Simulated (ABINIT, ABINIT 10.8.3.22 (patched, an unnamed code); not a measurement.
## A GW run on Be2C (Fm-3m) in ABINIT, with inputs changed

Aim: change inputs of a GW run on Be2C (Fm-3m) and see what moves.

Calculated with ABINIT 10.8.3.22 (patched build); PBE and many-body steps on it, plane waves.

The database entry behind the starting cell differs from later determinations by our own check (0.1 to 0.3 % short, probably kX units), so it need not match the best structure at ambient conditions.

### Step 1. Starting point

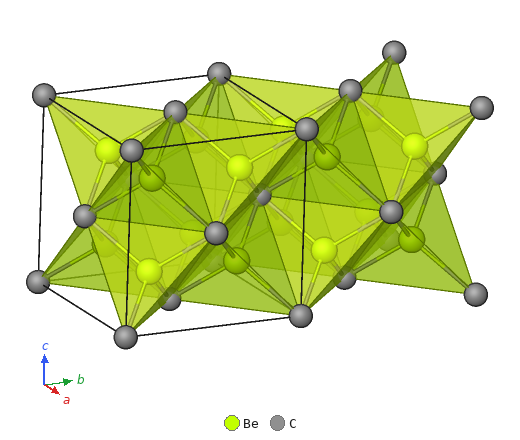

Start, viewed slightly off an axis; beryllium green, carbon grey. 1×2×1 cells are drawn. This picture shows the conventional cell, with its axes. Some periodic images of atoms are drawn too.

Structure file:

```cif
data_structure
_symmetry_space_group_name_H-M 'P 1'
_symmetry_Int_Tables_number 1
_cell_length_a 3.0618
_cell_length_b 3.0618
_cell_length_c 3.0618
_cell_angle_alpha 60.000
_cell_angle_beta 60.000
_cell_angle_gamma 60.000
_cell_volume 20.30
loop_
_atom_site_label
_atom_site_type_symbol
_atom_site_fract_x
_atom_site_fract_y
_atom_site_fract_z
_atom_site_occupancy
Be1 Be 0.25000 0.25000 0.25000 1
Be2 Be 0.75000 0.75000 0.75000 1
C3 C 0.00000 0.00000 0.00000 1
```

The cell and positions come from the Crystallography Open Database and are kept as given unless a step says otherwise.

### Step 2. Screening, 4×4×4 mesh, 30 bands, screening to 141.5 eV

This step: ABINIT 10.8.3.22 (patched build); RPA screening on PBE, plane waves, norm-conserving pseudopotentials.

The RPA dielectric matrix is built and inverted for each q.

run.abi

```
acell 3*1.0 Angstrom
rprim 
  -0.000000000000 2.165000000000 2.165000000000
  2.165000000000 0.000000000000 2.165000000000
  2.165000000000 2.165000000000 -0.000000000000
ntypat 2
znucl 4 6
natom 3
typat 1 1 2
xred 
  0.250000000000 0.250000000000 0.250000000000
  0.750000000000 0.750000000000 0.750000000000
  0.000000000000 0.000000000000 0.000000000000
pp_dirpath "pseudos"
pseudos "Be.upf, C.upf"
ecut 38
ngkpt 4 4 4
nshiftk 1
shiftk 0 0 0
kptopt 1
chksymbreak 0
istwfk *1
occopt 1
irdwfk 1
optdriver 3
nband 30
ecuteps 5.2
inclvkb 2
awtr 1
symchi 1
indata_prefix "in"
outdata_prefix "out"
tmpdata_prefix "tmp"
```

Run with:

```
$ abinit run.abi > log
```

Log:

```text
.Version 10.8.3.22 of ABINIT. v10.8.2 released Aug 2026.

 Symmetries : space group Fm -3 m (#225); Bravais cF (face-center cubic)
[... echo of the input left out ...]
== DATASET  1 ==================================================================
-   mpi_nproc: 1, omp_nthreads: -1 (-1 if OMP is not activated)

--- !DatasetInfo
iteration_state: {dtset: 1, }
dimensions: {natom: 3, nkpt: 8, mband: 30, nsppol: 1, nspinor: 1, nspden: 1, mpw: 1540, }
cutoff_energies: {ecut:  38.0, pawecutdg:  -1.0, }
electrons: {nelect:   1.20000000E+01, charge:   0.00000000E+00, occopt:   1.00000000E+00, tsmear:   1.00000000E-02, }

 SCREENING: Calculation of the susceptibility and dielectric matrices

 Based on a program developped by R.W. Godby, V. Olevano, G. Onida, and L. Reining.
 Incorporated in ABINIT by V. Olevano, G.-M. Rignanese, and M. Torrent.
.Using double precision arithmetic ; gwpc =  8

[... cell and pseudopotentials left out ...]
--------------------------------------------------------------------------------

 ==== K-mesh for the wavefunctions ====
 Number of points in the irreducible wedge :     8
[... list of points left out ...]
 Together with 48 symmetry operations and time-reversal symmetry
 yields    64 points in the full Brillouin Zone.

 ==== Q-mesh for the screening function ====
 Number of points in the irreducible wedge :     8
[... list of points left out ...]
 Together with 48 symmetry operations and time-reversal symmetry
 yields    64 points in the full Brillouin Zone.

 setmesh: FFT mesh size selected  =    24x   24x   24
          total number of points  =        13824

 vcoul_init : cutoff-mode = AUXILIARY_FUNCTION
 q-points for optical limit:   1
     1)      0.000010    0.000020    0.000030

- screening: taking advantage of time-reversal symmetry
- Maximum band index for partially occupied states nbvw = 6
- Remaining bands to be divided among processors   nbcw = 24
- Number of bands treated by each node ~24

 Number of electrons calculated from density =   12.0000; Expected =   12.0000
 average of density, n =  0.087616
 r_s =    1.3967
 omega_plasma =   28.5526 [eV]

 calculating chi0 at frequencies [eV] :
  1    0.000000E+00    0.000000E+00
  2    0.000000E+00    2.855263E+01

--------------------------------------------------------------------------------
  q-point number  1        q = ( 0.000000, 0.000000, 0.000000) [r.l.u.]
--------------------------------------------------------------------------------
[... chi0 elements left out ...]
 For q-point:  0.000010 0.000020 0.000030
  dielectric constant =   8.2592
  dielectric constant without local fields =   9.0163

  Average fulfillment of the sum rule on Im[epsilon] for q-point    1 :     51.53  [%]
[... wings left out ...]
  q-point number  2        q = ( 0.250000, 0.000000, 0.000000) [r.l.u.]
--------------------------------------------------------------------------------
[... chi0 elements left out ...]
  Average fulfillment of the sum rule on Im[epsilon] for q-point    2 :     71.07  [%]

 [... 6 further q-points ...]
```

The job ended after 6 s (1 MPI rank of Arm Neoverse V1, shared host; peak memory 0.12 GiB).

This step gave:

```yaml
eps_infinity_with_local_fields_on_this_mesh_along_the_program_s_q_direction: 8.259
the_same_without_local_fields: 9.016
plasma_frequency: 28.55 eV
plane_waves_in_the_screening_matrix: 65
```

Local fields lower ε∞ by 8 %. On a Γ-centred mesh this coarse the value itself is usually too large, while a short band sum pulls it down.

### Step 3. Base

The self-energy is evaluated for the states that the input lists, and the levels follow from it, in one-shot runs by the linearised quasiparticle equation.

This step: G0W0 on PBE, plane waves, norm-conserving pseudopotentials.

Edit run.abi of step 2 so:

```diff
@@ -24,8 +24,17 @@
 irdwfk 1
-optdriver 3
+optdriver 4
 nband 30
+gwcalctyp 0
+ecutsigx 38
+symsigma 1
+nkptgw 2
+kptgw 
+  0.0000000000 0.0000000000 0.0000000000
+  0.5000000000 0.5000000000 0.0000000000
+bdgw 
+  4 9
+  5 8
 ecuteps 5.2
-inclvkb 2
-awtr 1
-symchi 1
+irdscr 1
+ppmodel 1
 indata_prefix "in"
```

Run with:

```
$ abinit run.abi > log
```

Log:

```text
.Version 10.8.3.22 of ABINIT. v10.8.2 released Aug 2026.

 Symmetries : space group Fm -3 m (#225); Bravais cF (face-center cubic)
[... echo of the input left out ...]
== DATASET  1 ==================================================================
-   mpi_nproc: 1, omp_nthreads: -1 (-1 if OMP is not activated)

--- !DatasetInfo
iteration_state: {dtset: 1, }
dimensions: {natom: 3, nkpt: 8, mband: 30, nsppol: 1, nspinor: 1, nspden: 1, mpw: 1540, }
cutoff_energies: {ecut:  38.0, pawecutdg:  -1.0, }
electrons: {nelect:   1.20000000E+01, charge:   0.00000000E+00, occopt:   1.00000000E+00, tsmear:   1.00000000E-02, }

 SIGMA: Calculation of the GW corrections

 Based on a program developped by R.W. Godby, V. Olevano, G. Onida, and L. Reining.
 Incorporated in ABINIT by V. Olevano, G.-M. Rignanese, and M. Torrent.
.Using double precision arithmetic ; gwpc =  8

[... cell and pseudopotentials left out ...]
--------------------------------------------------------------------------------

 ==== K-mesh for the wavefunctions ====
 Number of points in the irreducible wedge :     8
[... list of points left out ...]
 Together with 48 symmetry operations and time-reversal symmetry
 yields    64 points in the full Brillouin Zone.

 ==== Q-mesh for screening function ====
 Number of points in the irreducible wedge :     8
[... list of points left out ...]
 Together with 48 symmetry operations and time-reversal symmetry
 yields    64 points in the full Brillouin Zone.

 vcoul_init : cutoff-mode = AUXILIARY_FUNCTION
 q-points for optical limit:   1
     1)      0.000010    0.000020    0.000030
 setmesh: FFT mesh size selected  =    36x   36x   36
          total number of points  =        46656

 Number of electrons calculated from density =   12.0000; Expected =   12.0000
 average of density, n =  0.087616
 r_s =    1.3967
 omega_plasma =   28.5526 [eV]

 === KS Band Gaps ===
  >>>> For spin  1
   Minimum direct gap =   4.1717 [eV], located at k-point      :   0.0000  0.0000  0.0000
   Fundamental gap    =   1.1744 [eV], Top of valence bands at :   0.0000  0.0000  0.0000
                                       Bottom of conduction at :   0.5000  0.5000  0.0000
 SIGMA fundamental parameters:
 PLASMON POLE MODEL  1
 number of plane-waves for SigmaX                 1471
 number of plane-waves for SigmaC and W             65
 number of plane-waves for wavefunctions          1471
 number of bands                                    30
 number of independent spin polarizations            1
 number of spinorial components                      1
 number of k-points in IBZ                           8
 number of q-points in IBZ                           8
 number of symmetry operations                      48
 number of k-points in BZ                           64
 number of q-points in BZ                           64
 number of frequencies for dSigma/dE                 9
 frequency step for dSigma/dE [eV]                0.25
 number of omega for Sigma on real axis              0
 max omega for Sigma on real axis  [eV]           0.00
 zcut for avoiding poles [eV]                     0.10

 EPSILON^-1 parameters (SCR file):
 dimension of the eps^-1 matrix on file             65
 dimension of the eps^-1 matrix used                65
 number of plane-waves for wavefunctions          1471
 number of bands                                    30
 number of q-points in IBZ                           8
 number of frequencies                               2
 number of real frequencies                          1
 number of imag frequencies                          1

 matrix elements of self-energy operator (all in [eV])

 Perturbative Calculation

--- !SelfEnergy_ee
iteration_state: {dtset: 1, }
kpoint     : [   0.000,    0.000,    0.000, ]
spin       : 1
KS_gap     :    4.172
QP_gap     :    5.106
Delta_QP_KS:    0.934
data: !SigmaeeData |
     Band     E0 <VxcDFT>   SigX SigC(E0)      Z dSigC/dE  Sig(E)    E-E0       E
        4   8.015 -15.028 -17.183   2.243   0.806  -0.240 -14.958   0.071   8.085
        5   8.015 -15.028 -17.183   2.243   0.806  -0.240 -14.958   0.071   8.085
        6   8.015 -15.028 -17.183   2.243   0.806  -0.240 -14.958   0.071   8.085
        7  12.187 -11.931  -6.659  -4.057   0.827  -0.209 -10.926   1.005  13.192
        8  12.187 -11.931  -6.659  -4.057   0.827  -0.209 -10.926   1.005  13.192
        9  12.187 -11.931  -6.659  -4.057   0.827  -0.209 -10.926   1.005  13.192

--- !SelfEnergy_ee
iteration_state: {dtset: 1, }
kpoint     : [   0.500,    0.500,    0.000, ]
spin       : 1
KS_gap     :    5.895
QP_gap     :    6.826
Delta_QP_KS:    0.931
data: !SigmaeeData |
     Band     E0 <VxcDFT>   SigX SigC(E0)      Z dSigC/dE  Sig(E)    E-E0       E
        5   3.294 -13.356 -17.222   3.372   0.791  -0.264 -13.747  -0.391   2.903
        6   3.294 -13.356 -17.222   3.372   0.791  -0.264 -13.747  -0.391   2.903
        7   9.189 -11.110  -6.719  -3.739   0.828  -0.208 -10.570   0.540   9.729
        8  13.803 -12.523  -6.887  -4.485   0.821  -0.218 -11.578   0.945  14.747

== END DATASET(S) ==============================================================
================================================================================

 -outvars: echo values of variables after computation  --------
           etotal      0.0000000000E+00
            nband          30
             nkpt           8
          spgroup         225
 [... the other variables as echoed above ...]

 Calculation completed.
```

Elapsed: 3 s, on 1 MPI rank; peak memory 0.13 GiB.

This step gave:

| Property | Result |
| --- | --- |
| G0W0 gap on the points computed | 1.644 eV |
| starting gap on the mesh | 1.174 eV |
| k of the valence top | 0, 0, 0 |
| k of the conduction bottom | 0.5, 0.5, 0 |
| Z at the valence top | 0.806 |
| Z at the conduction bottom | 0.828 |
| least direct G0W0 gap on the computed points | 5.107 eV |

The gap on the mesh goes from 1.17 eV to 1.64 eV, a correction of +0.47 eV.

### Step 4. No symmetry in the self-energy

Edit run.abi of step 3 so:

```diff
@@ -28,3 +28,3 @@
 ecutsigx 38
-symsigma 1
+symsigma 0
 nkptgw 2
```

Run with:

```
$ abinit run.abi > log
```

Log:

```text
.Version 10.8.3.22 of ABINIT. v10.8.2 released Aug 2026.

 Symmetries : space group Fm -3 m (#225); Bravais cF (face-center cubic)
[... echo of the input left out ...]
== DATASET  1 ==================================================================
-   mpi_nproc: 1, omp_nthreads: -1 (-1 if OMP is not activated)

--- !DatasetInfo
iteration_state: {dtset: 1, }
dimensions: {natom: 3, nkpt: 8, mband: 30, nsppol: 1, nspinor: 1, nspden: 1, mpw: 1540, }
cutoff_energies: {ecut:  38.0, pawecutdg:  -1.0, }
electrons: {nelect:   1.20000000E+01, charge:   0.00000000E+00, occopt:   1.00000000E+00, tsmear:   1.00000000E-02, }

 SIGMA: Calculation of the GW corrections

 Based on a program developped by R.W. Godby, V. Olevano, G. Onida, and L. Reining.
 Incorporated in ABINIT by V. Olevano, G.-M. Rignanese, and M. Torrent.
.Using double precision arithmetic ; gwpc =  8

[... cell and pseudopotentials left out ...]
--------------------------------------------------------------------------------

 ==== K-mesh for the wavefunctions ====
 Number of points in the irreducible wedge :     8
[... list of points left out ...]
 Together with 48 symmetry operations and time-reversal symmetry
 yields    64 points in the full Brillouin Zone.

 ==== Q-mesh for screening function ====
 Number of points in the irreducible wedge :     8
[... list of points left out ...]
 Together with 48 symmetry operations and time-reversal symmetry
 yields    64 points in the full Brillouin Zone.

 vcoul_init : cutoff-mode = AUXILIARY_FUNCTION
 q-points for optical limit:   1
     1)      0.000010    0.000020    0.000030
 setmesh: FFT mesh size selected  =    36x   36x   36
          total number of points  =        46656

 Number of electrons calculated from density =   12.0000; Expected =   12.0000
[...]
number of omega for Sigma on real axis              0
 max omega for Sigma on real axis  [eV]           0.00
 zcut for avoiding poles [eV]                     0.10

 EPSILON^-1 parameters (SCR file):
 dimension of the eps^-1 matrix on file             65
 dimension of the eps^-1 matrix used                65
 number of plane-waves for wavefunctions          1471
 number of bands                                    30
 number of q-points in IBZ                           8
 number of frequencies                               2
 number of real frequencies                          1
 number of imag frequencies                          1

 matrix elements of self-energy operator (all in [eV])

 Perturbative Calculation

--- !SelfEnergy_ee
iteration_state: {dtset: 1, }
kpoint     : [   0.000,    0.000,    0.000, ]
spin       : 1
KS_gap     :    4.172
QP_gap     :    5.106
Delta_QP_KS:    0.935
data: !SigmaeeData |
     Band     E0 <VxcDFT>   SigX SigC(E0)      Z dSigC/dE  Sig(E)    E-E0       E
        4   8.015 -15.028 -17.183   2.242   0.806  -0.240 -14.958   0.070   8.085
        5   8.015 -15.028 -17.183   2.243   0.806  -0.240 -14.957   0.071   8.086
        6   8.015 -15.028 -17.183   2.242   0.806  -0.240 -14.958   0.070   8.085
[...]
--- !SelfEnergy_ee
iteration_state: {dtset: 1, }
kpoint     : [   0.500,    0.500,    0.000, ]
spin       : 1
KS_gap     :    5.895
QP_gap     :    6.826
Delta_QP_KS:    0.931
data: !SigmaeeData |
     Band     E0 <VxcDFT>   SigX SigC(E0)      Z dSigC/dE  Sig(E)    E-E0       E
[...]
7   9.189 -11.110  -6.719  -3.739   0.828  -0.208 -10.570   0.540   9.729
        8  13.803 -12.523  -6.887  -4.485   0.821  -0.218 -11.578   0.945  14.747

== END DATASET(S) ==============================================================
================================================================================

 -outvars: echo values of variables after computation  --------
           etotal      0.0000000000E+00
            nband          30
             nkpt           8
          spgroup         225
 [... the other variables as echoed above ...]

 Calculation completed.
```

It took 9.8 s on 1 MPI rank; peak memory 0.13 GiB.

This step gave:

```yaml
g0w0_gap_on_the_points_computed: 1.643 eV
starting_gap_on_the_mesh: 1.174 eV
k_of_the_valence_top: 0, 0, 0
k_of_the_conduction_bottom: 0.5, 0.5, 0
z_at_the_valence_top: 0.806
z_at_the_conduction_bottom: 0.828
least_direct_g0w0_gap_on_the_computed_points: 5.105 eV
```

Against G0W0 in ABINIT (4×4×4 mesh, 30 bands, screening to 141.5 eV, Godby-Needs plasmon pole), the gap moves by −0.001 eV.

### Step 5. More bands than the file holds

Edit run.abi of step 4 so:

```diff
@@ -25,6 +25,6 @@
 optdriver 4
-nband 30
+nband 198
 gwcalctyp 0
 ecutsigx 38
-symsigma 0
+symsigma 1
 nkptgw 2
```

Run with:

```
$ abinit run.abi > log
```

Log:

```text
.Version 10.8.3.22 of ABINIT. v10.8.2 released Aug 2026.

 Symmetries : space group Fm -3 m (#225); Bravais cF (face-center cubic)
================================================================================
 Values of the parameters that define the memory need of the present run
     intxc =       0    ionmov =       0      iscf =       7    lmnmax =       4
     lnmax =       4     mgfft =      36  mpssoang =       2    mqgrid =    3001
     natom =       3  nloc_mem =       1    nspden =       1   nspinor =       1
    nsppol =       1      nsym =      48    n1xccc =    2501    ntypat =       2
    occopt =       1   xclevel =       2
-    mband =         198        mffmem =           1         mkmem =           8
       mpw =        1540          nfft =       46656          nkpt =           8
================================================================================
  Rough estimation (10% accuracy) of disk space for files :
================================================================================

--------------------------------------------------------------------------------
------------- Echo of variables that govern the present computation ------------
--------------------------------------------------------------------------------
 -outvars: echo values of preprocessed input variables --------
            acell      1.8897261259E+00  1.8897261259E+00  1.8897261259E+00 Bohr

             bdgw           4       9       5       8
      chksymbreak           0
             ecut      3.80000000E+01 Hartree
          ecuteps      5.20000000E+00 Hartree
         ecutsigx      3.80000000E+01 Hartree
          ecutwfn      3.80000000E+01 Hartree
-          fftalg         112
           irdscr           1
           irdwfk           1

[...]
cutoff_energies: {ecut:  38.0, pawecutdg:  -1.0, }
electrons: {nelect:   1.20000000E+01, charge:   0.00000000E+00, occopt:   1.00000000E+00, tsmear:   1.00000000E-02, }

 SIGMA: Calculation of the GW corrections

 Based on a program developped by R.W. Godby, V. Olevano, G. Onida, and L. Reining.
 Incorporated in ABINIT by V. Olevano, G.-M. Rignanese, and M. Torrent.
.Using double precision arithmetic ; gwpc =  8

 Real(R)+Recip(G) space primitive vectors, cartesian coordinates (Bohr,Bohr^-1):
 R(1)=  0.0000000  4.0912571  4.0912571  G(1)= -0.1222118  0.1222118  0.1222118
 R(2)=  4.0912571  0.0000000  4.0912571  G(2)=  0.1222118 -0.1222118  0.1222118
 R(3)=  4.0912571  4.0912571  0.0000000  G(3)=  0.1222118  0.1222118 -0.1222118
 Unit cell volume ucvol=  1.3696207E+02 bohr^3
 Angles (23,13,12)=  6.00000000E+01  6.00000000E+01  6.00000000E+01 degrees

--- Pseudopotential description ------------------------------------------------
- Be Generated using ONCVPSP code by D. R. Hamann
-  4.00000   4.00000  171031                  znucl, zion, pspdat
12 -101130 1 -1 1358                          pspcod,pspxc,lmax,lloc,mmax
     nproj     2     2
  pspatm : epsatm=    3.09777737
         --- l  ekb(1:nproj) -->
[...]
pspatm: atomic psp has been read  and splines computed

- C Generated using ONCVPSP code by D. R. Hamann
-  6.00000   4.00000  171031                  znucl, zion, pspdat
12 -101130 1 -1 1248                          pspcod,pspxc,lmax,lloc,mmax
     nproj     2     2
  pspatm : epsatm=    4.31346680
         --- l  ekb(1:nproj) -->
             0    6.481548    0.385504
             1   -4.199961   -0.877517
 pspatm: atomic psp has been read  and splines computed

   1.26108258E+02                                ecore*ucvol(ha*bohr**3)
--------------------------------------------------------------------------------

--- !ERROR
message: |
    Number of bands stored WFK file is less than required.
    WFK mband: 72, self-energy nband: 198

--- from the log ---
Number of bands stored WFK file is less than required.
    WFK mband: 72, self-energy nband: 198
```

Elapsed: 1.1 s, on 1 MPI rank; peak memory 0.05 GiB.

The run stopped with an error after 1.1 s.

The program's words: Number of bands stored WFK file is less than required. WFK mband: 72, self-energy nband: 198

The fault put into this input: more bands than the file holds.

### Step 6. Side by side

Times are wall times on 1 MPI rank of Arm Neoverse V1, shared host, good to a factor of about two. A run's time includes the screening step that it read.

| run | mesh | bands | screening cutoff (eV) | DFT gap (eV) | gap on the mesh (eV) | direct (eV) | ε∞ used | time |
| --- | --- | --- | --- | --- | --- | --- | --- | --- |
| base | 4×4×4 | 30 | 141.5 | 1.174 | 1.644 | 5.107 | 8.26 | 9 s |
| no symmetry in the self-energy | 4×4×4 | 30 | 141.5 | 1.174 | 1.643 | 5.105 | 8.26 | 16 s |

### Step 7. Summary of results

| Item | Value |
| --- | --- |
| base | 1.644 eV |
| no symmetry in the self-energy | 1.643 eV |
| known limits | not at the basis limit; coarse k mesh |

**Reading.** No symmetry in the self-energy: no change against base (keys changed: symsigma). Bands and cutoff are finite, so the gap is not at the basis limit. The miss can reach some tenths of an eV and take either sign; the mesh is an error of its own. In the G0W0 runs levels were corrected at 2 k points alone, so a gap called «on the mesh» is the least over those, and an edge elsewhere would be missed. The 4×4×4 mesh is coarse for this cell, which bears on the long-range parts of exchange and screening.

[Paths, hosts, dates, memory and timing lines, banners, echoed tables and standing remarks are left out of the program output.]

[Logs are printed without paths, hosts, clocks, repeated set-up lines and the standing remarks that a program may print on its own settings, such as how far it seeks lower states.]

[Runs of the session that timed out or met a known fault of the program may be left out.]

[Hosts, paths, dates, database ids (printed as entryN), source tags and the programs' standing remarks are cut or masked in the printed files.]

[G0W0 gaps are taken among the corrected bands and points alone; a level outside them can change the order at an edge.]

[Where the unnamed code stands beside ABINIT at settings called matched, ABINIT's density can come from a denser mesh and the files from another edition; pairs whose starting gaps differed by over 0.03 eV were left out, so agreement reads better than it is.]
